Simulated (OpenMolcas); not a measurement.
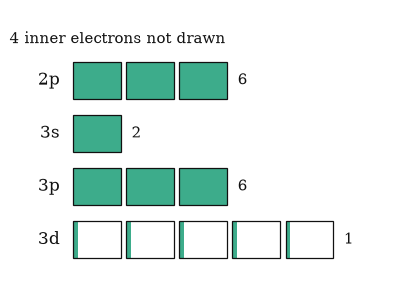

Fig. 1: The outer shells of the leading configuration of the lowest level: a box for each of the 2l + 1 orbitals, shaded by the share of the shell that is filled, with the electron count at the right.

**Multiconfigurational calculation for V⁴⁺**

V⁴⁺, among 6 point charges of −2 e at 1.92 Å, octahedron (Oh), whose field is part of the energies. Computed at this level: state-averaged CASSCF, active space 1 electron in the shell 3d, basis ANO-RCC-VDZP, DKH2 scalar Hamiltonian, spin-orbit coupling by RASSI with atomic mean-field integrals (OpenMolcas).

## The input
```
&GATEWAY
Coord
1

V 0.0 0.0 0.0
Basis=ANO-RCC-VDZP
Group=XYZ
NoMove
AngMom=0.0 0.0 0.0
AMFI
XField
3 Angstrom 0
1.920000 0.000000 0.000000 -2.000000
0.000000 1.920000 0.000000 -2.000000
0.000000 0.000000 1.920000 -2.000000
&SEWARD
&RASSCF
FileOrb=start.orb
Symmetry=1
Spin=2
nActEl=1 0 0
Inactive=3 6
Ras2=5 0
CIRoot=5 5 1
SDav=5
CIMx=300
Iter=120 100
PrWF=0.3
OrbListing=Nothing
MaxOrb=0
>>> COPY $Project.JobIph JOB001
&RASSI
NrOfJobIphs=1 5
1 2 3 4 5
IphNames
JOB001
EJob
SpinOrbit
DIPRint=1.0
SOCoupling=1000.0
Subsets=2
Property=9
'ANGMOM' 1 'ANGMOM' 2 'ANGMOM' 3 'MLTPL  1' 1 'MLTPL  1' 2 'MLTPL  1' 3
'AMFI' 1 'AMFI' 2 'AMFI' 3
SOProperty=3
'ANGMOM' 1 'ANGMOM' 2 'ANGMOM' 3
```

The file start.orb holds starting orbitals from an earlier step. A driver script formed the levels outside the program, from RASSI's spin-orbit matrix and the active-space energies, averaged over the components of each term or state.

Hardware: 1 thread of AMD EPYC (Zen 3), 192 GiB of memory available, shared host.

Command:
```bash
OMP_NUM_THREADS=1 MOLCAS_MEM=1689 MOLCAS_PROJECT=a pymolcas a.inp > a.log  # once for each step of the input, in one work folder
```

## Output (extracts)
```
--- SEWARD ---
Basis set label: V.ANO-RCC...5S4P2D1F.

      Electronic valence basis set:
      ------------------
      Associated Effective Charge  23.000000 au
      Associated Actual Charge     23.000000 au
      Nuclear Model: Point charge

      Shell  nPrim  nBasis  Cartesian Spherical Contaminant
         s      21       5        X
         p      15       4        X
         d      10       2                 X
         f       6       1                 X
                  Relativistic Douglas-Kroll-Hess integrals:
                    - DKH order of Hamiltonian: 2
                    - DKH order of Properties : 0
                  Atomic mean-field integrals
--- RASSCF ---
Wave function specifications:
      -----------------------------

      Number of closed shell electrons          18
      Number of electrons in active shells       1
      Max number of holes in RAS1 space          0
      Max nr of electrons in RAS3 space          0
      Number of inactive orbitals                9
      Number of active orbitals                  5
      Number of secondary orbitals              20
      Spin quantum number                      0.5
      State symmetry                             1
Orbital specifications:
      -----------------------

      Symmetry species                           1   2
                                                ag  au
      Frozen orbitals                            0   0
      Inactive orbitals                          3   6
      Active orbitals                            5   0
      RAS1 orbitals                              0   0
      RAS2 orbitals                              5   0
      RAS3 orbitals                              0   0
      Secondary orbitals                         7  13
      Deleted orbitals                           0   0
      Number of basis functions                 15  19
      Number of CSFs                             5
      Number of root(s) required                 5
      Iter CI   SX   CI       RASSCF       Energy    max ROT     max BLB   max BLB  Level Ln srch  Step   QN
          iter iter root      energy       change     param      element    value   shift minimum  type update
 Nr of preliminary CI iterations:   1
        1   1    6    0  -957.64960882    0.00E+00  -2.57E-01*   5  11 2 -5.29E-01*  0.61   0.00    SX    NO
        2   1    5    0  -957.90993622   -2.60E-01* -5.87E-02    1  10 2 -4.45E-02*  0.72   0.00    SX    NO
        3   1    5    0  -957.91744167   -7.51E-03* -1.51E-02    6  12 2  1.29E-02*  0.74   0.00    SX    NO
        4   1    4    0  -957.91798672   -5.45E-04* -4.59E-03    6  12 2  4.58E-03*  0.74   0.00    SX    NO
        5   1    4    0  -957.91803371   -4.70E-05*  1.91E-03    4  10 2  1.41E-03*  0.75   1.42    LS   YES
        6   1    3    0  -957.91803819   -4.48E-06* -1.29E-04    2  11 2  1.56E-04*  0.75   1.01    QN   YES
        7   1    3    0  -957.91803823   -3.63E-08* -4.14E-05    4   7 2 -2.39E-05   0.75   1.29    QN   YES
        8   1    3    0  -957.91803823   -2.18E-09   1.35E-06    1  10 2 -3.49E-06   0.75   1.02    QN   YES
      Convergence after  8 iterations
        9   1    3    0  -957.91803823   -7.05E-12   1.35E-06    4   7 2 -5.42E-07   0.75   1.02    QN   YES
      Natural orbitals and occupation numbers for root  1
      sym 1:   1.000000   0.000000   0.000000   0.000000   0.000000
      Natural orbitals and occupation numbers for root  2
      sym 1:   0.000000   1.000000   0.000000   0.000000   0.000000
      Natural orbitals and occupation numbers for root  3
      sym 1:   0.000000   0.000000   0.000000   1.000000   0.000000
::    RASSCF root number  1 Total energy:   -957.92683387
::    RASSCF root number  2 Total energy:   -957.92683387
::    RASSCF root number  3 Total energy:   -957.92683387
::    RASSCF root number  4 Total energy:   -957.90484477
::    RASSCF root number  5 Total energy:   -957.90484477
--- RASSI ---
SPIN-FREE ENERGIES:
  (Shifted by EMIN (a.u.) =       -957.9268338706)

 SF State       Relative EMIN(au)   Rel lowest level(eV)    D:o, cm**(-1)      L_eff

     1             0.0000000000        0.0000000000              0.0000         2.0
     2             0.0000000000        0.0000000000              0.0000         2.0
     3             0.0000000000        0.0000000000              0.0000         2.0
     4             0.0219890975        0.5983538242           4826.0491         2.0
     5             0.0219890975        0.5983538242           4826.0491         2.0
     Dipole printing threshold changed to   1.00000000E+00
Eigenvalues of complex Hamiltonian:
   -----------------------------------
  (Shifted by EMIN (a.u.) =       -957.9268338706)

 SO State       Relative EMIN(au)   Rel lowest level(eV)    D:o, cm**(-1)     J-value

     1            -0.0006168849        0.0000000000              0.0000         1.7
     2            -0.0006168849        0.0000000000              0.0000         1.7
     3            -0.0006168849        0.0000000000              0.0000         1.2
     4            -0.0006168849        0.0000000000              0.0000         1.3
     5             0.0010753939        0.0460492514            371.4123         2.0
     6             0.0010753939        0.0460492514            371.4123         2.0
     7             0.0220682854        0.6172949298           4978.8194         2.2
     8             0.0220682854        0.6172949298           4978.8194         2.2
     9             0.0220682854        0.6172949298           4978.8194         1.2
    10             0.0220682854        0.6172949298           4978.8194         1.2
Weights of the five most important spin-orbit-free states for each spin-orbit state.

 SO State  Total energy (au)           Spin-free states, spin, and weights
 -------------------------------------------------------------------------------------------------------
    1        -0.000617       3 0.5  0.6589    2 0.5  0.2106    1 0.5  0.1270    5 0.5  0.0028    4 0.5  0.0007
    2        -0.000617       2 0.5  0.4610    3 0.5  0.3813    1 0.5  0.1543    5 0.5  0.0028    4 0.5  0.0007
    3        -0.000617       1 0.5  0.5477    3 0.5  0.2885    2 0.5  0.1603    4 0.5  0.0030    5 0.5  0.0005
    4        -0.000617       1 0.5  0.4997    2 0.5  0.4968    4 0.5  0.0026    5 0.5  0.0009    3 0.5  0.0000
    5         0.001075       2 0.5  0.3333    1 0.5  0.3333    3 0.5  0.3333    5 0.5  0.0000    4 0.5  0.0000
    6         0.001075       1 0.5  0.3333    3 0.5  0.3333    2 0.5  0.3333    4 0.5  0.0000    5 0.5  0.0000
    7         0.022068       5 0.5  0.9965    2 0.5  0.0017    3 0.5  0.0017    1 0.5  0.0000    4 0.5  0.0000
    8         0.022068       5 0.5  0.9965    2 0.5  0.0017    3 0.5  0.0017    1 0.5  0.0000    4 0.5  0.0000
    9         0.022068       4 0.5  0.9965    1 0.5  0.0023    3 0.5  0.0006    2 0.5  0.0006    5 0.5  0.0000
   10         0.022068       4 0.5  0.9965    1 0.5  0.0023    3 0.5  0.0006    2 0.5  0.0006    5 0.5  0.0000
 -------------------------------------------------------------------------------------------------------
```

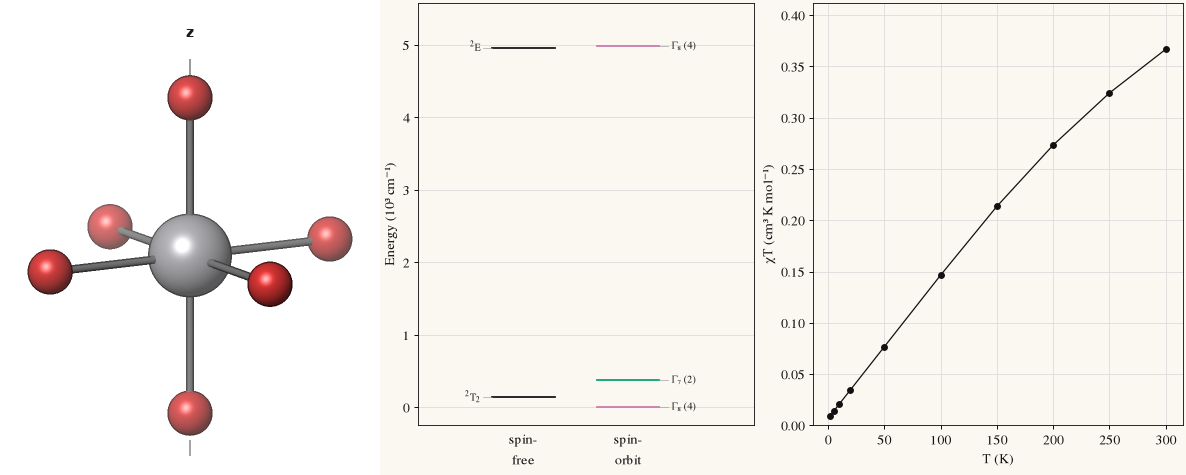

Fig. 2: V⁴⁺ (3d) among 6 point charges of −2 e at 1.92 Å, arranged as: octahedron (Oh), with its levels and susceptibility. Labels give the representation in O, Td, D4 or D3 as the site allows (double group for half-integer spin) where it could be assigned and, in brackets, the degeneracy; spin-free states, where drawn, share the zero of the spin-orbit levels. Powder susceptibility by Van Vleck's formula. The ground level is Γ₈, 4-fold degenerate, 100 % from states of spin multiplicity 2. The next level lies at 371 cm⁻¹ (Γ₇). The lowest spin-free state is ²T₂, from the free-ion D term; of the same spin there follows at 4,830 cm⁻¹ (²E) above it. A ligand-field fit to the spin-free states gives |10Dq| = 4,830 cm⁻¹. χT is 0.00947 cm³ K mol⁻¹ at 2 K and 0.367 at 300 K, an effective moment of 1.71 μB.

## Summary

| quantity | value |
| --- | --- |
| outcome | converged |
| energy of the lowest spin-free term | −957.92683 hartree |
| energy of the lowest spin-orbit level | −957.92745 hartree |
| largest spread among components of a term | 0.0 cm⁻¹ |
| wall time | 2.7 s |
| peak memory | 0.35 GiB |

## Notes

Limits: point charges lack covalency, field too small at true ligand charges.
